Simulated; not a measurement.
# VClO: parallel and opposed starts

Does VClO prefer parallel or opposed moments?

Main program and level: unnamed code; PBE with U = 3.2 eV on V d; plane-wave spin-polarised DFT, collinear, PAW, self-consistent single point; PAW set soft_1.

## (1) Starting point

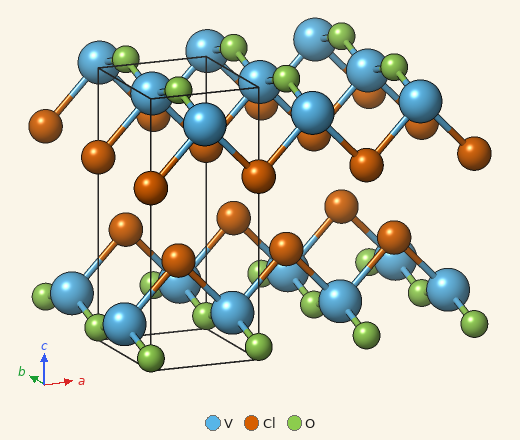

The cell as given, slightly off an axis (vanadium blue, chlorine orange, oxygen green). 3×2×1 cells are drawn. Some periodic images of atoms are drawn too.

As a file:

```cif
data_structure
_symmetry_space_group_name_H-M 'P 1'
_symmetry_Int_Tables_number 1
_cell_length_a 3.3000
_cell_length_b 3.7800
_cell_length_c 7.9100
_cell_angle_alpha 90.000
_cell_angle_beta 90.000
_cell_angle_gamma 90.000
_cell_volume 98.67
loop_
_atom_site_label
_atom_site_type_symbol
_atom_site_fract_x
_atom_site_fract_y
_atom_site_fract_z
_atom_site_occupancy
V1 V 0.00000 0.50000 0.11480 1
V2 V 0.50000 0.00000 0.88520 1
Cl3 Cl 0.50000 0.50000 0.32790 1
Cl4 Cl 0.00000 0.00000 0.67210 1
O5 O 0.50000 0.50000 0.95420 1
O6 O 0.00000 0.00000 0.04580 1
```

## (2) Order 1, typed as ferro ++

The density is converged from the given moments; the state reached depends on that start.

All moments start parallel, the simplest order.

The input, input.yaml:

```yaml
crystal:
  lattice:
    - [3.3, 0.0, 0.0]
    - [0.0, 3.78, 0.0]
    - [0.0, 0.0, 7.91]
  atoms:
    - { symbol: V, position: [0.0, 0.5, 0.1148], spin: 2.0 }
    - { symbol: V, position: [0.5, 0.0, 0.8852], spin: 2.0 }
    - { symbol: Cl, position: [0.5, 0.5, 0.3279] }
    - { symbol: Cl, position: [0.0, 0.0, 0.6721] }
    - { symbol: O, position: [0.5, 0.5, 0.9542] }
    - { symbol: O, position: [0.0, 0.0, 0.0458] }
magnetization:
  spin_polarized: true
kpoints:
  mp_grid: { grid: [8, 6, 4] }
hamiltonian:
  xc: pbe
  hubbard:
    sites: [{ species: V, l: d, u_eff: 3.2 }]
    projectors: ortho-atomic
  pseudopotentials: { kind: paw, paw: { folder: soft_1 } }
scf:
  occupations: { method: fermi_dirac, width: 0.05 }
checkpoint:
  write: ground.run
  compress: false
  write_wavefunctions: false
  write_every: 100000
output:
  write_density: true
  write_potential: true
  elf: true
  volumetric_format: npy
```

On the command line:

```console
$ dft run input.yaml --threads 8 --pin off --max-ram 15360MiB --backend cpu --events-out ev --progress --plain --runs-dir out
```

Numbers of over 12 decimals in the logs are rounded to 6 here.

Output:

```text
Engine: dft, aarch64-unknown-linux-gnu
Pseudopotentials: kind: paw
Pseudopotential: V, paw, valence charge 13, recommended cutoff 420 eV (normal), soft_1/V.paw
Pseudopotential: Cl, paw, valence charge 7, recommended cutoff 420 eV (normal), soft_1/Cl.paw
Pseudopotential: O, paw, valence charge 6, recommended cutoff 420 eV (normal), soft_1/O.paw
Functional definition: PBE
  parameter kappa = 0.804
  parameter beta = 0.066725
  exchange = pbe_x(kappa = kappa, mu = beta*pi^2/3)
  correlation = pbe_c(beta = beta)
Crystal: 6 atoms, lattice volume = 98.669 Å³
Basis set: ecut = 420 eV, 1957 PW (Γ)
Bands: 34, of which v1, the nominal top of the filled ones, is band 26 counted from 1 (25 counted from 0)
Symmetry: 8 space group operations
Space group: Pmmn (ITA 59), of the structure as read, at distance tolerance 4.6e-5 Å
Magnetic group: BNS 59.405 (UNI 503), of the structure as read, at distance tolerance 4.6e-5 Å
k-points: 60 of 192
Non-local potential: V, projectors of the file, l = 0: 3, l = 1: 2, l = 2: 3, l = 3: 1
Non-local potential: Cl, projectors of the file, l = 0: 2, l = 1: 2, l = 2: 1
Non-local potential: O, projectors of the file, l = 0: 2, l = 1: 2, l = 2: 1
PAW form: soft (Blöchl's): semilocal exchange-correlation on the pseudo side does not see the compensation charge
PAW one-centre angular grid: V, 590 points (default); XC on 64 Gauss nodes
PAW one-centre angular grid: Cl, 110 points (default); XC on 64 Gauss nodes
PAW one-centre angular grid: O, 110 points (default); XC on 64 Gauss nodes
Initial density: superposition of atomic densities (chi_scale 0.1, normalization cell, long waves kept (reshape's long-wave potential 0.52 eV rms))
Starting moments: Σ|m| = 4 μB on 2 of 6 sites
Initial wavefunctions: pseudopotential atomic-orbital guess
Functional: x = pbe(κ = 0.804, μ = 0.219515), c = pbe(β = 0.066725)
SCF iter   1: F=—  HF=-9127.758927 eV  |F-HF|=—  |Δ(HF+E_count)|=         —  Δρ=1.56e-1 (↑1.56e-1 ↓7.36e-2)  dr2=1.43e2  dr2_m=1.85e0  M=4.171 μB ∫|m|=7.158 μB  β_m=1.00  ethr=3.10e-3  ⟨swp⟩=6.8  Hψ=17304  notcnv=0
preconditioner: auto → Kerker (q_TF=auto, 2.452 Å⁻¹)  [metal: Δε(μ)=0.014 eV  Ē_g=8.089 eV  σ=0.050 eV  W_gap=0.07  n_scr=22 (ndim 8)  ℏωp=22.4 eV  f_vac=0.067  D(μ)=1.94/eV (n_scr^D=10)]
spin=Collinear: Kerker preconditioning applied to the charge; magnetization (m = ρ↑ − ρ↓) channel mixes plain (no charge-response kernel on spin).
SCF iter   2: F=—  HF=-9120.333333 eV  |F-HF|=—  |Δ(HF+E_count)|=    7.43e0  Δρ=4.03e-2 (↑4.03e-2 ↓2.81e-2)  dr2=8.07e0  dr2_m=5.07e-1  M=4.000 μB ∫|m|=5.393 μB  β_m=0.30  ethr=3.10e-3  ⟨swp⟩=3.6  Hψ=10391  notcnv=0  defer=133
SCF iter   3: F=—  HF=-9120.183730 eV  |F-HF|=—  |Δ(HF+E_count)|=   1.50e-1  Δρ=2.79e-2 (↑2.79e-2 ↓2.04e-2)  dr2=5.19e0  dr2_m=2.77e-1  M=4.000 μB ∫|m|=5.317 μB  β_m=0.30  ethr=3.10e-3  ⟨swp⟩=2.2  Hψ=6675  notcnv=0  defer=189
SCF iter   4: F=—  HF=-9119.822174 eV  |F-HF|=—  |Δ(HF+E_count)|=   3.62e-1  Δρ=1.96e-2 (↑1.96e-2 ↓1.71e-2)  dr2=1.67e0  dr2_m=1.82e-1  M=4.000 μB ∫|m|=5.118 μB  β_m=0.30  ethr=3.10e-3  ⟨swp⟩=2.9  Hψ=6993  notcnv=0  defer=189
SCF iter   5: F=—  HF=-9119.793271 eV  |F-HF|=—  |Δ(HF+E_count)|=   2.89e-2  Δρ=2.20e-2 (↑2.20e-2 ↓1.36e-2)  dr2=5.21e-1  dr2_m=2.15e-1  M=4.000 μB ∫|m|=4.765 μB  β_m=0.30  ethr=3.10e-3  ⟨swp⟩=3.4  Hψ=7380  notcnv=0  defer=192
SCF iter   6: F=—  HF=-9119.994193 eV  |F-HF|=—  |Δ(HF+E_count)|=   2.01e-1  Δρ=1.78e-2 (↑1.78e-2 ↓1.20e-2)  dr2=1.96e-1  dr2_m=1.53e-1  M=4.000 μB ∫|m|=4.658 μB  β_m=0.30  ethr=1.00e-3  ⟨swp⟩=2.7  Hψ=6471  notcnv=0  defer=192
SCF iter   7: F=—  HF=-9120.249725 eV  |F-HF|=—  |Δ(HF+E_count)|=   2.56e-1  Δρ=1.24e-2 (↑9.41e-3 ↓1.24e-2)  dr2=6.01e-2  dr2_m=9.63e-2  M=4.000 μB ∫|m|=4.574 μB  β_m=0.30  ethr=3.78e-4  ⟨swp⟩=2.5  Hψ=7953  notcnv=0  defer=159
Mixer restart at iter 7: flushing history
spin-set hold released at iteration 7 (site moments contracting): the magnetisation degrees of freedom join the quasi-Newton model from the next iteration; the mixer history was flushed
SCF iter   8: F=—  HF=-9120.437654 eV  |F-HF|=—  |Δ(HF+E_count)|=   1.88e-1  Δρ=9.08e-3 (↑9.08e-3 ↓8.90e-3)  dr2=1.62e-2  dr2_m=6.95e-2  M=4.000 μB ∫|m|=4.466 μB  β_m=0.64  ethr=1.16e-4  ⟨swp⟩=2.3  Hψ=5123  notcnv=0  defer=159
SCF iter   9: F=—  HF=-9120.746673 eV  |F-HF|=—  |Δ(HF+E_count)|=   3.09e-1  Δρ=5.23e-3 (↑3.39e-3 ↓5.23e-3)  dr2=4.73e-2  dr2_m=2.45e-3  M=4.000 μB ∫|m|=4.223 μB  β_m=0.58  ethr=3.12e-5  ⟨swp⟩=3.2  Hψ=9039  notcnv=0  defer=159
[...]
SCF 1 converged in 17 iterations: F = -9120.744347 eV  dr2 = 3.62e-8
  greatest PAW one-centre occupation: 1.000 electrons in one spin orbital (limit 2), on the V atom at site 1 (counted from 0), in its partial waves of l = 0
Symmetry: 4 space group operations
k-points: 72 of 192
Initial density: read from a saved state, or passed on in memory by an earlier SCF of this step, an earlier step, the calling program or the single point that the run made first
Starting moments: Σ|m| = 4 μB on 2 of 6 sites; this step starts from the density that it was given
Initial wavefunctions: those read from a saved state, or passed on in memory by an earlier step or the calling program
iter 1 solved again at ethr=6.81e-11 eV; its pass at ethr=1.92e-6 eV (dr2=3.54e-8 eV) is discarded
SCF iter   1: F=—  HF=-9120.744347 eV  |F-HF|=—  |Δ(HF+E_count)|=         —  Δρ=3.11e-6 (↑3.11e-6 ↓2.08e-6)  dr2=3.52e-8  dr2_m=9.69e-10  M=4.000 μB ∫|m|=4.151 μB  ethr=6.81e-11  ⟨swp⟩=1.0  Hψ=23911  notcnv=0
preconditioner: auto → Resta (q_TF=auto, 2.452 Å⁻¹)  ε∞=6.1  [insulator: Δε(μ)=1.632 eV  Ē_g=9.886 eV  σ=0.050 eV  W_gap=1.00  n_scr=22 (ndim 8)  ℏωp=22.4 eV  f_vac=0.117  D(μ)=0.00/eV (n_scr^D=0)  ε∞_Penn≈6.1]
spin=Collinear: Resta preconditioning applied to the charge; magnetization (m = ρ↑ − ρ↓) channel mixes plain (no charge-response kernel on spin).
SCF iter   2: F=—  HF=-9120.744349 eV  |F-HF|=—  |Δ(HF+E_count)|=   1.98e-6  Δρ=4.08e-5 (↑4.08e-5 ↓3.43e-5)  dr2=9.37e-6  dr2_m=5.22e-8  M=4.000 μB ∫|m|=4.151 μB  ethr=1.92e-6  ⟨swp⟩=1.0  Hψ=16058  notcnv=0
SCF iter   3: F=—  HF=-9120.744347 eV  |F-HF|=—  |Δ(HF+E_count)|=   2.00e-6  Δρ=3.71e-6 (↑3.71e-6 ↓3.65e-6)  dr2=9.59e-8  dr2_m=1.86e-9  M=4.000 μB ∫|m|=4.151 μB  ethr=1.92e-10  ⟨swp⟩=2.0  Hψ=11982  notcnv=0
SCF iter   4: F=-9120.744347 eV  HF=-9120.744347 eV  |F-HF|=2.31e-10  |Δ(HF+E_count)|=   3.15e-8  Δρ=3.25e-7 (↑3.25e-7 ↓2.64e-7)  dr2=3.39e-10  dr2_m=6.01e-12  M=4.000 μB ∫|m|=4.151 μB  ethr=1.92e-10  ⟨swp⟩=1.0  Hψ=10368  notcnv=0
an SCF along what the orbitals of the run's state read of its open shells (or to have them read: on a GPU, or by another smearing), with 4 of the crystal's symmetry operations given up (72 k-points in place of 60), reached no lower state that the run goes on to. This is no proof of a minimum
k-points: 60 of 192 (time reversal used)
iter 1 solved again at ethr=6.81e-11 eV; its pass at ethr=1.92e-6 eV (dr2=3.54e-8 eV) is discarded
SCF iter   1: F=—  HF=-9120.744347 eV  |F-HF|=—  |Δ(HF+E_count)|=         —  Δρ=3.11e-6 (↑3.11e-6 ↓2.08e-6)  dr2=3.52e-8  dr2_m=9.69e-10  M=4.000 μB ∫|m|=4.151 μB  ethr=6.81e-11  ⟨swp⟩=1.0  Hψ=19894  notcnv=0
spin=Collinear: Resta preconditioning applied to the charge; magnetization (m = ρ↑ − ρ↓) channel mixes plain (no charge-response kernel on spin).
SCF iter   2: F=—  HF=-9120.744348 eV  |F-HF|=—  |Δ(HF+E_count)|=   1.54e-6  Δρ=3.96e-5 (↑3.96e-5 ↓3.36e-5)  dr2=9.00e-6  dr2_m=3.83e-8  M=4.000 μB ∫|m|=4.151 μB  ethr=1.92e-6  ⟨swp⟩=1.0  Hψ=13365  notcnv=0
SCF iter   3: F=—  HF=-9120.744347 eV  |F-HF|=—  |Δ(HF+E_count)|=   1.57e-6  Δρ=4.87e-6 (↑4.87e-6 ↓4.06e-6)  dr2=9.04e-8  dr2_m=2.44e-9  M=4.000 μB ∫|m|=4.151 μB  ethr=1.92e-10  ⟨swp⟩=2.0  Hψ=10070  notcnv=0
SCF iter   4: F=-9120.744347 eV  HF=-9120.744347 eV  |F-HF|=3.93e-10  |Δ(HF+E_count)|=   3.71e-8  Δρ=4.32e-7 (↑4.32e-7 ↓3.65e-7)  dr2=5.39e-10  dr2_m=8.39e-12  M=4.000 μB ∫|m|=4.151 μB  ethr=1.92e-10  ⟨swp⟩=1.0  Hψ=8640  notcnv=0
an SCF along what the orbitals of the run's state read of its open shells (or to have them read: on a GPU, or by another smearing), with 4 of the crystal's symmetry operations given up, reached no lower state that the run goes on to. This is no proof of a minimum
SCF converged after 17 iterations
Magnetization: 4.0000 μB (28.0000 up, 24.0000 down)
Absolute magnetization: 4.1529 μB (∫|ρ↑−ρ↓|, with the PAW one-centre terms)
Spin contamination: 0.0217 ħ² per cell (⟨S²⟩ above its minimum at these occupations)
Per-site moments (μB) at R_I (Å): [(1.531393, 0.811482), (1.531393, 0.811482), (-0.00749086, 0.972995), (-0.00749086, 0.972995), (-0.00790099, 0.811482), (-0.00790099, 0.811482)]
Free energy (F): -9120.744347 eV
Harris-Foulkes:  -9120.744347 eV  (|F-HF|=9.16e-9)
Internal energy: -9120.744347 eV  (E = F + TS)
E sigma→0 (E₀):  -9120.744347 eV
Entropy (-TS):   -0.000000 eV (-0.000 meV/atom)
Fermi energy:    7.165010 eV
--- Per-component energies (eV) ---
  E_band       = -597.600746
  E_kinetic    = 1234.707893
  E_local      = -6642.433802  (includes V_loc(G=0)·N_el)
  E_nonlocal   = 329.231542
  E_hartree    = 2852.717006
  E_xc         = -587.897291
  E_vxc        = -706.108314  (∫ρ·V_xc dr)
  E_hubbard    = 3.364556  (on-site DFT+U / exact-exchange correction)
  E_vhub       = -3.732411  (the Hubbard potential's part of the band-sum identity)
  E_paw        = -3894.569769  (= ΣΔE_a)
  E_vpaw       = -514.695754  (= ΣTr[D̂ρ^β])
  E_aug_tail   = 0.003868  (compensation charges beyond the density's cutoff)
  E_ewald      = -2415.868349
  E_smearing   = -0.000000  (= −TS)
  E_closure    = 0.000000  (closes the sum)
  Σ components = -9120.744347   (vs F -9120.744347, Δ=0.00e0)
--- Band table (eV; the first three rows and the last of 120) ---
  k-point 0 ↑: bands = [... 22 lower, 4.3179, 4.4261, 4.6869, 4.8739, 5.1326, 5.7762, 9.0094, 9.2972, ... 4 higher]
  k-point 1 ↑: bands = [... 22 lower, 4.3180, 4.4216, 4.7262, 4.8277, 5.1326, 5.7718, 8.9764, 9.3314, ... 4 higher]
  k-point 2 ↑: bands = [... 22 lower, 4.3180, 4.4164, 4.7483, 4.7727, 5.1325, 5.7681, 8.9488, 9.3603, ... 4 higher]
  k-point 59 ↓: bands = [... 22 lower, 4.1288, 4.1288, 9.1437, 9.1437, 10.6654, 10.6654, 10.9737, 10.9737, ... 4 higher]
Occupation matrices written to <dir>
```

It took 27 s on 8 threads of Arm Neoverse V2, shared host; peak memory 1.6 GiB; 3.4 min of CPU time.

Site moment by atom:

| atom | site moment (μB) |
| --- | --- |
| V1 | 1.53 |
| V2 | 1.53 |
| Cl3 | -0.01 |
| Cl4 | -0.01 |
| O5 | -0.01 |
| O6 | -0.01 |

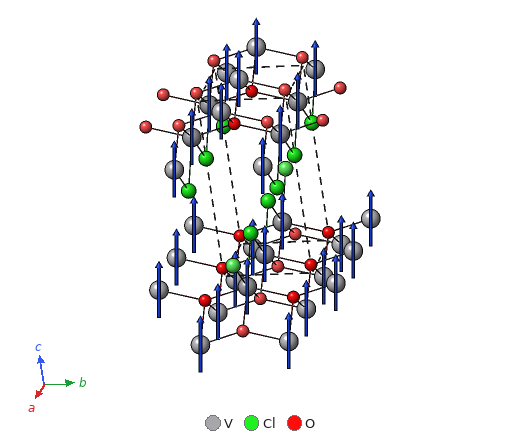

Site moment as arrows, the longest 1.53 μB. Up and down stand for the sign. Arrows give size and sign along the axis of quantisation, drawn up and down the page. 2×1×1 cells are drawn. Some periodic images of atoms are drawn too.

The run ends ferromagnetic, with moments up to 1.53 μB.

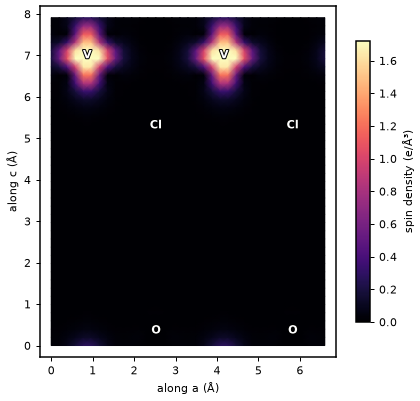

Spin density in the ac plane at fractional y = 0.000, with atoms of V and Cl and O within 0.2 Å of it. The map starts off the cell's origin, so that atoms lie inside it.

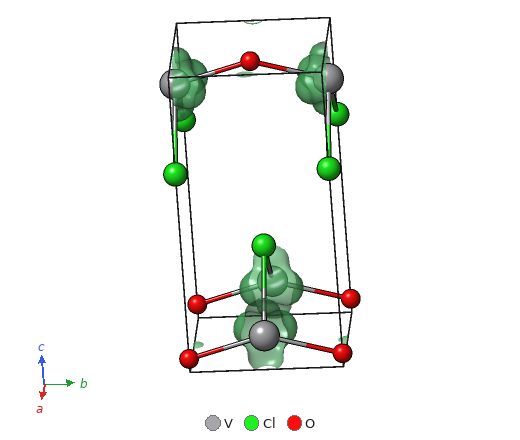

Surface of spin density = 0.21 e/Å³, which holds about 70 % of the integral of its size.

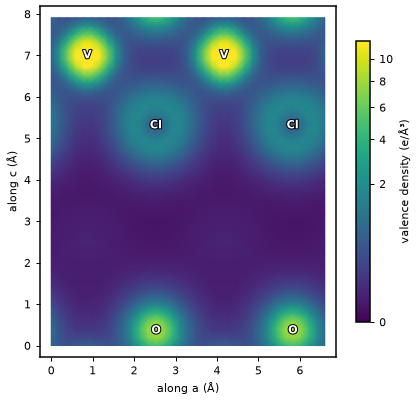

Valence density in the ac plane at fractional y = 0.000, with atoms of V and Cl and O within 0.2 Å of it. It is the smooth field of the valence electrons, not physical close to the nuclei. The map starts off the cell's origin, so that atoms lie inside it. The colour scale is stretched toward low values.

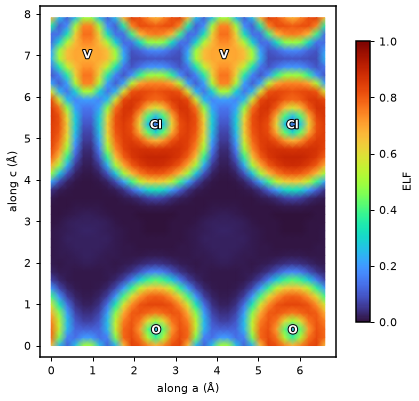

ELF in the ac plane at fractional y = 0.000, with atoms of V and Cl and O within 0.2 Å of it. It is the smooth field of the valence electrons, not physical close to the nuclei. The map starts off the cell's origin, so that atoms lie inside it.

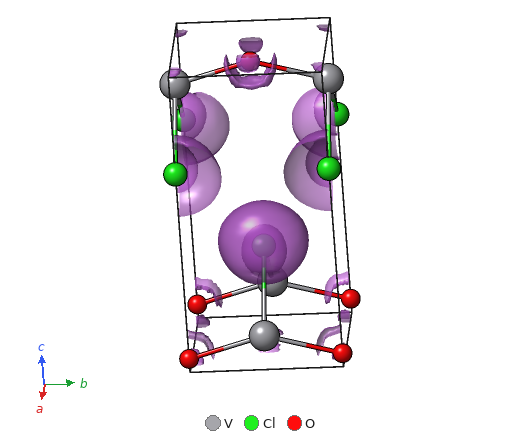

Surface of ELF = 0.82.

## (3) Run 2 (antiferro +−)

Now an order with opposed moments, at the same cutoff and smearing.

The shells start from the occupation matrices of the lowest run so far, in the hope that the orders share one orbital state.

The input, input.yaml:

```yaml
crystal:
  lattice:
    - [3.3, 0.0, 0.0]
    - [0.0, 3.78, 0.0]
    - [0.0, 0.0, 7.91]
  atoms:
    - { symbol: V, position: [0.0, 0.5, 0.1148], spin: 2.0 }
    - { symbol: V, position: [0.5, 0.0, 0.8852], spin: -2.0 }
    - { symbol: Cl, position: [0.5, 0.5, 0.3279] }
    - { symbol: Cl, position: [0.0, 0.0, 0.6721] }
    - { symbol: O, position: [0.5, 0.5, 0.9542] }
    - { symbol: O, position: [0.0, 0.0, 0.0458] }
magnetization:
  spin_polarized: true
kpoints:
  mp_grid: { grid: [8, 6, 4] }
hamiltonian:
  xc: pbe
  hubbard:
    occupation_matrices:
      a0_more:
        matrix:
          - [0.9245, 0.0, 0.0, -0.211, 0.0]
          - [0.0, 0.2602, 0.0, 0.0, 0.0]
          - [0.0, 0.0, 0.1343, 0.0, 0.0]
          - [-0.211, 0.0, 0.0, 0.318, 0.0]
          - [0.0, 0.0, 0.0, 0.0, 0.9925]
      a0_less:
        matrix:
          - [0.0884, 0.0, 0.0, 0.0557, 0.0]
          - [0.0, 0.2016, 0.0, 0.0, 0.0]
          - [0.0, 0.0, 0.0992, 0.0, 0.0]
          - [0.0557, 0.0, 0.0, 0.1813, 0.0]
          - [0.0, 0.0, 0.0, 0.0, 0.0693]
      a1_more:
        matrix:
          - [0.9245, 0.0, 0.0, -0.211, 0.0]
          - [0.0, 0.2602, 0.0, 0.0, 0.0]
          - [0.0, 0.0, 0.1343, 0.0, 0.0]
          - [-0.211, 0.0, 0.0, 0.318, 0.0]
          - [0.0, 0.0, 0.0, 0.0, 0.9925]
      a1_less:
        matrix:
          - [0.0884, 0.0, 0.0, 0.0557, 0.0]
          - [0.0, 0.2016, 0.0, 0.0, 0.0]
          - [0.0, 0.0, 0.0992, 0.0, 0.0]
          - [0.0557, 0.0, 0.0, 0.1813, 0.0]
          - [0.0, 0.0, 0.0, 0.0, 0.0693]
    sites:
      - { site: 0, l: d, u_eff: 3.2, starting_ns: [{ spin: up, occupation_matrix: a0_more }, { spin: down, occupation_matrix: a0_less }] }
      - { site: 1, l: d, u_eff: 3.2, starting_ns: [{ spin: up, occupation_matrix: a1_less }, { spin: down, occupation_matrix: a1_more }] }
    projectors: ortho-atomic
  pseudopotentials: { kind: paw, paw: { folder: soft_1 } }
scf:
  occupations: { method: fermi_dirac, width: 0.05 }
  lower_state_search: "off"
checkpoint:
  write: ground.run
  compress: false
  write_wavefunctions: false
  write_every: 100000
```

Output:

```text
[...]
Crystal: 6 atoms, lattice volume = 98.669 Å³
Basis set: ecut = 420 eV, 1957 PW (Γ)
Bands: 34, of which v1, the nominal top of the filled ones, is band 26 counted from 1 (25 counted from 0)
Symmetry: 4 space group operations
[...]
k-points: 60 of 192 (time reversal used)
[...]
Starting moments: Σ|m| = 4 μB on 2 of 6 sites
Starting magnetic order: antiferromagnet; an inversion exchanges its spin sublattices: spin-degenerate at every k-point
[...]
SCF iter   1: F=—  HF=-9127.567942 eV  |F-HF|=—  |Δ(HF+E_count)|=         —  Δρ=1.09e-1 (↑1.09e-1 ↓1.09e-1)  dr2=1.19e2  dr2_m=1.09e0  M=-0.000 μB ∫|m|=6.210 μB  β_m=1.00  ethr=3.10e-3  ⟨swp⟩=7.0  Hψ=17837  notcnv=0
[...]
SCF iter  17: F=-9120.724789 eV  HF=-9120.724789 eV  |F-HF|=1.52e-9  |Δ(HF+E_count)|=   6.09e-8  Δρ=1.61e-6 (↑1.58e-6 ↓1.61e-6)  dr2=3.81e-9  dr2_m=1.41e-9  M=0.000 μB ∫|m|=4.111 μB  ethr=6.50e-11  ⟨swp⟩=1.0  Hψ=11438  notcnv=0
SCF 1 converged in 17 iterations: F = -9120.724789 eV  dr2 = 3.81e-9
[...]
SCF converged after 17 iterations
Magnetization: 0.0000 μB (26.0000 up, 26.0000 down)
Absolute magnetization: 4.1188 μB (∫|ρ↑−ρ↓|, with the PAW one-centre terms)
[...]
Per-site moments (μB) at R_I (Å): [(1.508491, 0.811482), (-1.508492, 0.811482), (-0.00744295, 0.972995), (0.00744261, 0.972995), (0.00729699, 0.811482), (-0.00729914, 0.811482)]
Free energy (F): -9120.724789 eV
[...]
Internal energy: -9120.724789 eV  (E = F + TS)
E sigma→0 (E₀):  -9120.724789 eV
Entropy (-TS):   -0.000000 eV (-0.000 meV/atom)
Fermi energy:    7.202766 eV
[...]
--- Specified on-site occupations, and those of the state reported ---
  electrons in the specified blocks: 6.5386 specified, 6.5329 found
  site 0 (l=d) ↑: largest change of an orbital's occupation 0.0130; electrons 2.6295 specified, 2.6136 found; spectral distance 0.0097
  site 1 (l=d) ↓: largest change of an orbital's occupation 0.0130; electrons 2.6295 specified, 2.6136 found; spectral distance 0.0097
[...]
Occupation matrices written to <dir>
```

Run time: 7.5 s. Hardware: 8 threads; peak memory 0.66 GiB.

Site moment by atom:

| atom | site moment (μB) |
| --- | --- |
| V1 | 1.51 |
| V2 | -1.51 |
| Cl3 | -0.01 |
| Cl4 | 0.01 |
| O5 | 0.01 |
| O6 | -0.01 |

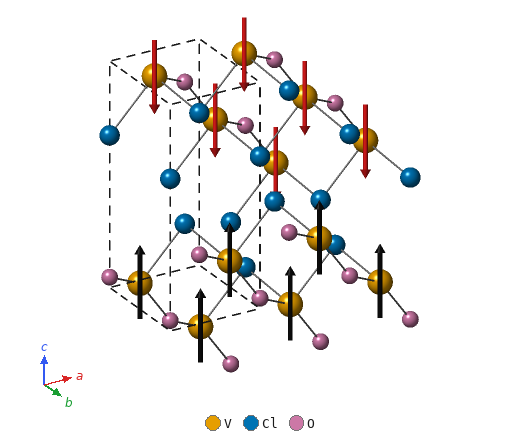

Site moment as arrows, the longest 1.51 μB. Up and down stand for the sign. Arrows give size and sign along the axis of quantisation, drawn up and down the page. The two directions have two colours. 2×2×1 cells are drawn. Some periodic images of atoms are drawn too.

The run ends antiferromagnetic, with moments up to 1.51 μB, 3.26 meV an atom above the first run in free energy.

(Part 1 of 2 ends here.)

[Logs and program files are shortened in this print: banners, set-up blocks, solver, clock and traceback lines can be left out without a mark of their own.]

[Logs are printed without paths, hosts, clocks, repeated set-up lines and the standing remarks that a program may print on its own settings, such as how far it seeks lower states.]

[Hosts, paths, dates, database ids (printed as entryN), source tags and the programs' standing remarks are cut or masked in the printed files.]

[Where a cell is said to come from a database of computed structures, the database is the Materials Project.]
